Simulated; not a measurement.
## Run report: Fe$_{3}$Si, single-point calculation

The run: single-point calculation of Fe$_{3}$Si (Fm-3m, 4 atoms in the cell). Method and program: DFT LDA, scalar-relativistic, plane waves, PAW, spin-polarised.

The structure derives from an entry of the Crystallography Open Database. Figures and captions count atoms from 1; the log counts them from 0 in places.

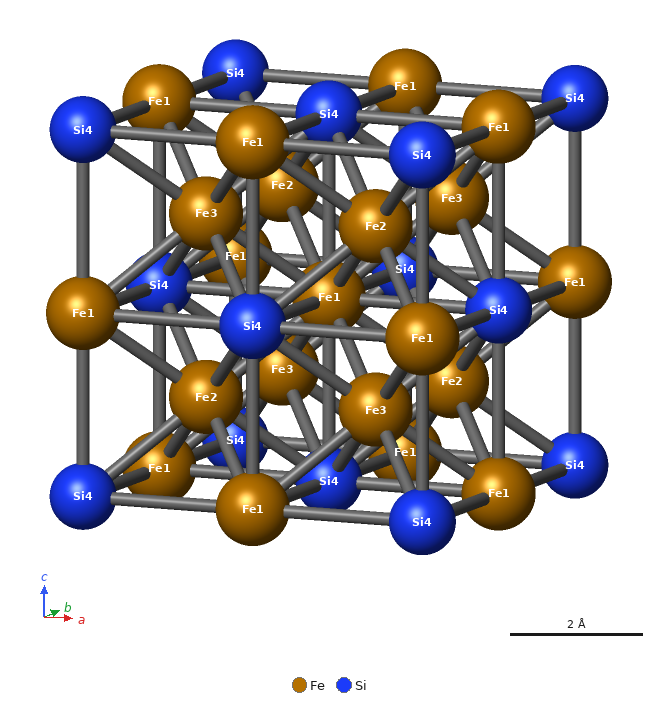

Figure 1. The structure (ball-and-stick view of the cell 4 times as large as that of the calculation, set on its symmetry axes, seen slightly off an axis; atoms are numbered from 1 in the order of the input). Near neighbours in the crystal (not all of them lie inside the picture): Fe has 8 Fe at 2.45 Å and 6 Si at 2.83 Å; Fe has 4 Fe at 2.45 Å and 4 Si at 2.45 Å; Si has 14 Fe at 2.45 to 2.83 Å.

Input file:
```yaml
crystal:
  lattice:
    - [0.0, 2.8275, 2.8275]
    - [2.8275, 0.0, 2.8275]
    - [2.8275, 2.8275, 0.0]
  atoms:
    - { symbol: Fe, position: [0.5, 0.5, 0.5], spin: 2.5 }
    - { symbol: Fe, position: [0.25, 0.25, 0.25], spin: 2.5 }
    - { symbol: Fe, position: [0.75, 0.75, 0.75], spin: 2.5 }
    - { symbol: Si, position: [0.0, 0.0, 0.0] }
basis:
  ecutwfc: 420
  ecutrho_ratio: 4
kpoints:
  mp_grid: { grid: [12, 12, 12] }
hamiltonian:
  xc: lda
scf:
  occupations: { method: gaussian, width: 0.05 }
output:
  forces: true
  stress: true
  eigenvalues: true
  populations: true
magnetization:
  spin_polarized: true
```

Machine: 2 threads of Intel Xeon @ 2.50GHz (Skylake/Cascade Lake), 189 GiB of memory available, shared host.

Run as:
```bash
dft run input.yaml --threads 2 --pin off --max-ram 5120MiB --backend cpu --events-out ev --progress --plain --runs-dir out
```

Output:
```
Engine: dft, x86_64-unknown-linux-gnu
Pseudopotentials: kind: paw
Pseudopotential: Fe, paw, valence charge 16, recommended cutoff 420 eV (normal), Fe.paw
Pseudopotential: Si, paw, valence charge 4, recommended cutoff 420 eV (normal), Si.paw
Functional definition: SPW92
  exchange = slater_x
  correlation = pw_c
Crystal: 4 atoms, lattice volume = 45.210 Å³
Basis set: ecut = 420 eV, 893 PW (Γ)
Bands: 36, of which v1, the nominal top of the filled ones, is band 26 counted from 1 (25 counted from 0)
Symmetry: 48 space group operations
Space group: Fm-3m (ITA 225), of the structure as read, at distance tolerance 3.6e-5 Å
Magnetic group: BNS 225.116 (UNI 1618), of the structure as read, at distance tolerance 3.6e-5 Å
k-points: 72 of 1728
Non-local potential: Fe, projectors of the file, l = 0: 3, l = 1: 2, l = 2: 3, l = 3: 1
Non-local potential: Si, projectors of the file, l = 0: 2, l = 1: 2, l = 2: 2
PAW form: soft (Blöchl's): semilocal exchange-correlation on the pseudo side does not see the compensation charge
PAW frozen core: Fe, regenerated for the run's functional, and the local potential with it (the file was generated under x = pbe(κ = 0.804, μ = 0.2195149727645171), c = pbe(β = 0.06672455060314922))
PAW frozen core: Si, regenerated for the run's functional, and the local potential with it (the file was generated under x = pbe(κ = 0.804, μ = 0.2195149727645171), c = pbe(β = 0.06672455060314922))
PAW one-centre angular grid: Fe, 590 points (default); XC on 64 Gauss nodes
PAW one-centre angular grid: Si, 110 points (default); XC on 64 Gauss nodes
Initial density: superposition of atomic densities (chi_scale 0.1, normalization cell)
Starting moments: Σ|m| = 7.5 μB on 3 of 4 sites
Initial wavefunctions: pseudopotential atomic-orbital guess
Functional: x = slater, c = lda
SCF iter   1: F=—  HF=-13869.107041 eV  |F-HF|=—  |Δ(HF+E_count)|=         —  Δρ=1.35e-1 (↑1.35e-1 ↓7.10e-2)  dr2=4.14e0  dr2_m=3.28e0  M=4.865 μB ∫|m|=5.033 μB  β_m=0.30  ethr=3.10e-3  ⟨swp⟩=5.5  Hψ=18459  notcnv=0  defer=6
Mixer restart at iter 1: flushing history
preconditioner: auto → Kerker (q_TF=auto, 2.793 Å⁻¹)  [metal: Δε(μ)=0.002 eV  Ē_g=7.259 eV  σ=0.050 eV  W_gap=0.03  n_scr=14 (ndim 8)  ℏωp=29.2 eV  f_vac=0.000  D(μ)=3.78/eV (n_scr^D=58)]
spin=Collinear: Kerker preconditioning applied to the charge; magnetization (m = ρ↑ − ρ↓) channel mixes plain (no charge-response kernel on spin).
SCF iter   2: F=—  HF=-13867.391763 eV  |F-HF|=—  |Δ(HF+E_count)|=         —  Δρ=5.29e-2 (↑5.29e-2 ↓4.82e-2)  dr2=3.84e-1  dr2_m=9.32e-1  M=5.234 μB ∫|m|=5.467 μB  β_m=0.30  ethr=3.10e-3  ⟨swp⟩=2.3  Hψ=8964  notcnv=0  defer=385
Mixer restart at iter 2: flushing history
SCF iter   3: F=—  HF=-13868.121286 eV  |F-HF|=—  |Δ(HF+E_count)|=   7.30e-1  Δρ=3.72e-2 (↑3.19e-2 ↓3.72e-2)  dr2=2.07e-1  dr2_m=4.53e-1  M=5.253 μB ∫|m|=5.514 μB  β_m=0.60  ethr=7.39e-4  ⟨swp⟩=2.0  Hψ=6198  notcnv=0  defer=385
SCF iter   4: F=—  HF=-13869.800156 eV  |F-HF|=—  |Δ(HF+E_count)|=    1.68e0  Δρ=1.58e-2 (↑1.58e-2 ↓1.44e-2)  dr2=9.24e-2  dr2_m=7.61e-2  M=5.041 μB ∫|m|=5.350 μB  β_m=0.67  ethr=3.98e-4  ⟨swp⟩=3.0  Hψ=10432  notcnv=0  defer=385
SCF iter   5: F=—  HF=-13869.860158 eV  |F-HF|=—  |Δ(HF+E_count)|=   6.00e-2  Δρ=7.36e-3 (↑5.50e-3 ↓7.36e-3)  dr2=9.30e-2  dr2_m=9.95e-4  M=5.024 μB ∫|m|=5.354 μB  β_m=0.77  ethr=1.78e-4  ⟨swp⟩=2.1  Hψ=9199  notcnv=0  defer=385
SCF iter   6: F=—  HF=-13869.829201 eV  |F-HF|=—  |Δ(HF+E_count)|=         —  Δρ=5.32e-3 (↑5.32e-3 ↓5.13e-3)  dr2=3.08e-2  dr2_m=1.06e-4  M=4.979 μB ∫|m|=5.290 μB  β_m=0.77  ethr=1.78e-4  ⟨swp⟩=2.4  Hψ=8374  notcnv=0  defer=386
Mixer restart at iter 6: flushing history
SCF iter   7: F=—  HF=-13869.843613 eV  |F-HF|=—  |Δ(HF+E_count)|=   1.44e-2  Δρ=4.66e-3 (↑4.66e-3 ↓2.13e-3)  dr2=1.13e-2  dr2_m=9.31e-4  M=5.004 μB ∫|m|=5.320 μB  β_m=0.63  ethr=5.93e-5  ⟨swp⟩=2.3  Hψ=10496  notcnv=0  defer=382
SCF iter   8: F=—  HF=-13869.837673 eV  |F-HF|=—  |Δ(HF+E_count)|=   5.94e-3  Δρ=1.55e-3 (↑7.08e-4 ↓1.55e-3)  dr2=1.99e-3  dr2_m=1.26e-4  M=5.001 μB ∫|m|=5.313 μB  β_m=0.75  ethr=2.17e-5  ⟨swp⟩=2.0  Hψ=9405  notcnv=0  defer=382
SCF iter   9: F=—  HF=-13869.838014 eV  |F-HF|=—  |Δ(HF+E_count)|=   3.41e-4  Δρ=7.40e-4 (↑7.40e-4 ↓4.76e-4)  dr2=5.21e-4  dr2_m=8.82e-6  M=5.002 μB ∫|m|=5.315 μB  β_m=0.65  ethr=3.82e-6  ⟨swp⟩=2.0  Hψ=7537  notcnv=0  defer=382
SCF iter  10: F=—  HF=-13869.837900 eV  |F-HF|=—  |Δ(HF+E_count)|=   1.14e-4  Δρ=4.61e-4 (↑4.61e-4 ↓2.39e-4)  dr2=1.04e-4  dr2_m=6.00e-6  M=5.007 μB ∫|m|=5.320 μB  β_m=0.70  ethr=1.00e-6  ⟨swp⟩=2.0  Hψ=8380  notcnv=0  defer=382
SCF iter  11: F=—  HF=-13869.837918 eV  |F-HF|=—  |Δ(HF+E_count)|=   1.78e-5  Δρ=1.28e-4 (↑1.28e-4 ↓5.08e-5)  dr2=5.64e-6  dr2_m=1.26e-6  M=5.005 μB ∫|m|=5.319 μB  β_m=0.85  ethr=2.01e-7  ⟨swp⟩=2.0  Hψ=6726  notcnv=0  defer=382
SCF iter  12: F=—  HF=-13869.837917 eV  |F-HF|=—  |Δ(HF+E_count)|=   6.93e-7  Δρ=2.86e-5 (↑2.53e-5 ↓2.86e-5)  dr2=3.73e-7  dr2_m=1.89e-7  M=5.005 μB ∫|m|=5.319 μB  β_m=0.92  ethr=1.08e-8  ⟨swp⟩=2.5  Hψ=8021  notcnv=0  defer=382
SCF iter  13: F=—  HF=-13869.837917 eV  |F-HF|=—  |Δ(HF+E_count)|=   7.32e-8  Δρ=9.66e-6 (↑9.66e-6 ↓4.33e-6)  dr2=3.46e-8  dr2_m=1.04e-8  M=5.005 μB ∫|m|=5.319 μB  β_m=0.94  ethr=7.17e-10  ⟨swp⟩=2.1  Hψ=7141  notcnv=0  defer=382
SCF iter  14: F=—  HF=-13869.837917 eV  |F-HF|=—  |Δ(HF+E_count)|=   7.07e-9  Δρ=5.75e-6 (↑3.39e-6 ↓5.75e-6)  dr2=2.74e-8  dr2_m=1.21e-9  M=5.005 μB ∫|m|=5.319 μB  β_m=0.97  ethr=6.65e-11  ⟨swp⟩=2.0  Hψ=8651  notcnv=0  defer=382
SCF iter  15: F=-13869.837917 eV  HF=-13869.837917 eV  |F-HF|=5.57e-8  |Δ(HF+E_count)|=   5.05e-9  Δρ=8.02e-6 (↑3.24e-6 ↓8.02e-6)  dr2=5.78e-8  dr2_m=2.52e-9  M=5.005 μB ∫|m|=5.319 μB  ethr=5.26e-11  ⟨swp⟩=7.0  Hψ=19169  notcnv=0
SCF 1 converged in 15 iterations: F = -13869.837917 eV  dr2 = 5.78e-8
  greatest PAW one-centre occupation: 1.003 electrons in one spin orbital (limit 2), on the Fe atom at site 0 (counted from 0), in its partial waves of l = 1
```

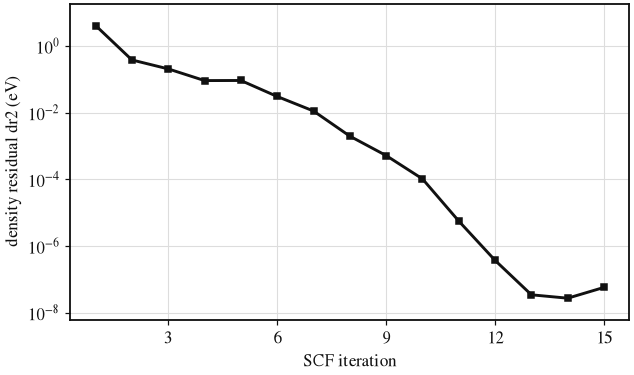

Figure 2. Convergence of the self-consistent field: density residual dr2 against the SCF iteration. The residual comes down, with one marked jump up, by a factor of about 2, at step 15.

```
SCF converged after 15 iterations
Magnetization: 5.0054 μB (28.5027 up, 23.4973 down)
Absolute magnetization: 5.3193 μB (∫|ρ↑−ρ↓|, with the PAW one-centre terms)
Spin contamination: 0.0679 ħ² per cell (⟨S²⟩ above its minimum at these occupations)
Per-site moments (μB) at R_I (Å): [(2.507451952745416, 1.0100833170452064), (1.2972280065495474, 1.0100833170452064), (1.2972280065495478, 1.0100833170452064), (-0.05226231324837662, 1.0100833170452064)]
Free energy (F): -13869.837917 eV
Harris-Foulkes:  -13869.837917 eV  (|F-HF|=5.57e-8)
Internal energy: -13869.834626 eV  (E = F + TS)
E sigma→0 (E₀):  -13869.836272 eV
Entropy (-TS):   -0.003291 eV (-0.823 meV/atom)
Fermi energy:    17.236966 eV
--- Per-component energies (eV) ---
  E_band       = -646.250520
  E_kinetic    = 1103.451885
  E_local      = -7127.925360  (includes V_loc(G=0)·N_el)
  E_nonlocal   = 690.574358
  E_hartree    = 3045.818382
  E_xc         = -409.290027
  E_vxc        = -506.051033  (∫ρ·V_xc dr)
  E_paw        = -4402.434768  (= ΣΔE_a)
  E_vpaw       = -897.935412  (= ΣTr[D̂ρ^β])
  E_aug_tail   = 0.002517  (compensation charges beyond the density's cutoff)
  E_ewald      = -6771.320551
  E_core_change = 1.288938  (= ΣΔE_core)
  E_smearing   = -0.003291  (= −TS)
  E_closure    = -0.000000  (closes the sum)
  Σ components = -13869.837917   (vs F -13869.837917, Δ=0.00e0)
--- Forces (eV/Å), atoms counted from 1 ---
  atom   1  Fe     0.00000000     0.00000000     0.00000000
  atom   2  Fe    -0.00000000     0.00000000     0.00000000
  atom   3  Fe    -0.00000000     0.00000000     0.00000000
  atom   4  Si    -0.00000000     0.00000000    -0.00000000
  max |Σ_I F_I| component: 4.63e-17 eV/Å
--- Stress (GPa, compression-positive) ---
      -20.799357       0.000000      -0.000000
        0.000000     -20.799357       0.000000
        0.000000      -0.000000     -20.799357
  P = ⅓ Tr σ = -20.7994 GPa (-207.994 kbar)
--- Band table (eV; the first three rows and the last of 144) ---
  k-point 0 ↑: bands = ["-70.5171", "-69.3431", "-69.3276", "-36.9588", "-36.9588", "-36.9588", "-35.8324", "-35.8324", "-35.8324", "-35.7630", "-35.7630", "-35.7630", "5.8427", "12.8600", "12.8600", "13.0331", "13.0331", "13.0331", "14.0724", "14.0724", "14.0724", "16.1529", "16.1529", "16.6137", "16.6137", "16.6137", "17.0460", "17.0460", "20.5885", "21.3542", "21.3542", "21.3542", "22.6253", "22.6253", "22.6253", "26.0908"]
  k-point 1 ↑: bands = ["-70.5169", "-69.3429", "-69.3279", "-36.9591", "-36.9591", "-36.9588", "-35.8311", "-35.8311", "-35.8302", "-35.7654", "-35.7640", "-35.7640", "5.9381", "12.7379", "12.7379", "12.9276", "13.2247", "13.2247", "14.0497", "14.0667", "14.0667", "16.1411", "16.1411", "16.4994", "16.5436", "16.5436", "17.0453", "17.0453", "20.3342", "21.2624", "21.2624", "21.3431", "22.6025", "22.7132", "22.7132", "25.8699"]
  k-point 2 ↑: bands = ["-70.5166", "-69.3424", "-69.3288", "-36.9600", "-36.9600", "-36.9588", "-35.8273", "-35.8273", "-35.8244", "-35.7721", "-35.7668", "-35.7668", "6.2188", "12.6232", "12.6248", "12.6248", "13.5280", "13.5280", "13.9561", "14.0614", "14.0614", "16.0998", "16.0998", "16.2560", "16.3795", "16.3795", "17.0155", "17.0155", "19.6561", "21.0758", "21.0876", "21.0876", "22.7645", "22.7645", "23.1205", "25.7115"]
  k-point 71 ↓: bands = ["-67.8667", "-67.8667", "-67.6749", "-34.5171", "-34.4427", "-34.4427", "-34.4257", "-34.3409", "-34.3408", "-34.1405", "-34.1405", "-34.1083", "8.8455", "12.0147", "12.0147", "13.0442", "14.5309", "15.4598", "15.4598", "15.7292", "16.2653", "16.2653", "16.6037", "17.1355", "17.9561", "18.0568", "18.0678", "18.0678", "18.7562", "18.7562", "18.9074", "23.8805", "24.7026", "25.2257", "25.2257", "29.5137"]
--- Löwdin populations: 4 sites ---
  site symbol       q [e]    m [muB]
     0     Fe     15.5330     2.5686
     1     Fe     15.7422     1.3331
     2     Fe     15.7422     1.3331
     3     Si      4.3793    -0.1359
  spilling = 0.011604 (of n_electrons = 52.000000)
```

File populations.tsv:
```
# site	symbol	l	j	q_up	q_dn
# orbitals = lowdin
# n_electrons = 52.000000
# spilling = 0.011604
0	Fe	0_3S	-	0.990843	0.991386
0	Fe	0_4S	-	0.367390	0.376591
0	Fe	1_3P	-	2.997561	2.997320
0	Fe	2_3D	-	4.695001	2.116873
1	Fe	0_3S	-	0.988967	0.989400
1	Fe	0_4S	-	0.296593	0.312812
1	Fe	1_3P	-	2.996861	2.996847
1	Fe	2_3D	-	4.255200	2.905493
2	Fe	0_3S	-	0.988967	0.989400
2	Fe	0_4S	-	0.296593	0.312812
2	Fe	1_3P	-	2.996861	2.996847
2	Fe	2_3D	-	4.255200	2.905493
3	Si	0_3S	-	0.665859	0.663152
3	Si	1_3P	-	1.455813	1.594436
```

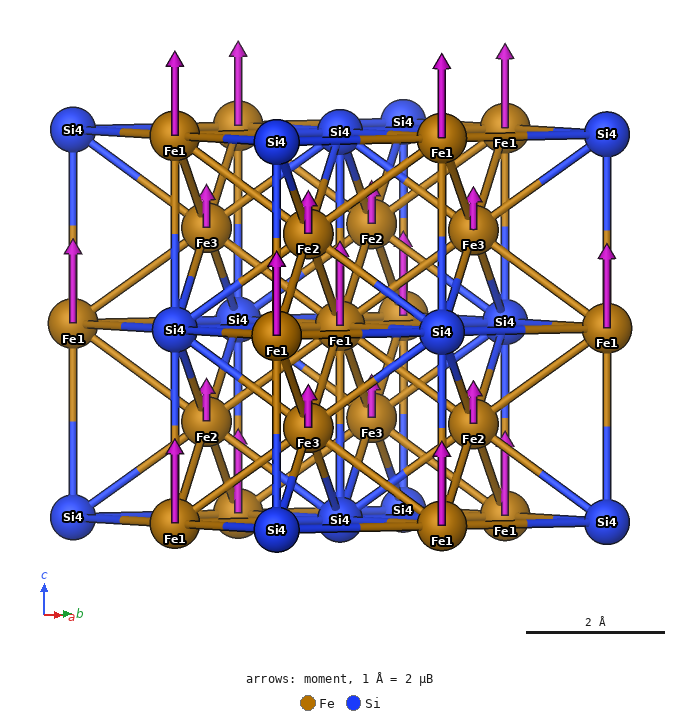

Figure 3. Magnetic moments of the sites as pink arrows (ball-and-stick view of the cell 4 times as large as that of the calculation, set on its symmetry axes, seen at an oblique angle; atoms are numbered from 1 in the order of the input); small moments hardly show. The run is collinear, so the axis drawn is arbitrary. Site moments: Fe1 (2.51 μB); Fe2, Fe3 (1.30 μB); Si4 (−0.05 μB). They are counted near the atoms and needn't add up to the moment of the cell.

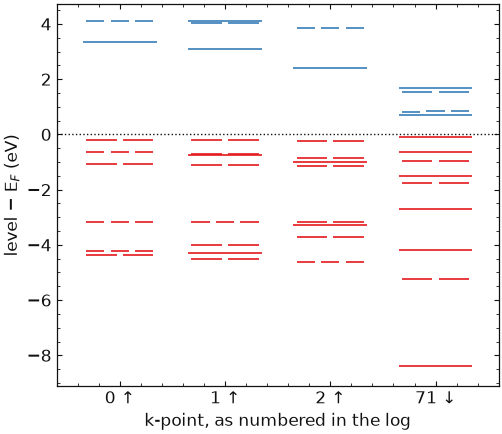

Figure 4. Kohn–Sham levels near the Fermi level (dotted) at the few k-points that the log prints; levels within 0.02 eV of each other stand side by side. The system is metallic on the full mesh.

Results in brief:

- outcome: converged
- space group (tolerance 0.01 Å): Fm-3m (225)
- electrons treated: 52
- free energy: −13869.8379 eV
- Fermi energy: 17.237 eV
- gap on the k-point mesh: none (metallic)
- net moment of the cell: 5.01 μB
- integrated absolute moment: 5.32 μB
- pressure: −20.80 GPa
- largest force (length of the vector): under 0.001 eV/Å
- wall time: 49 s (CPU time 53 s)
- peak memory: 0.52 GiB

Notes:

The cell is under a tension of 21 GPa at this level, so it is not at its equilibrium volume.
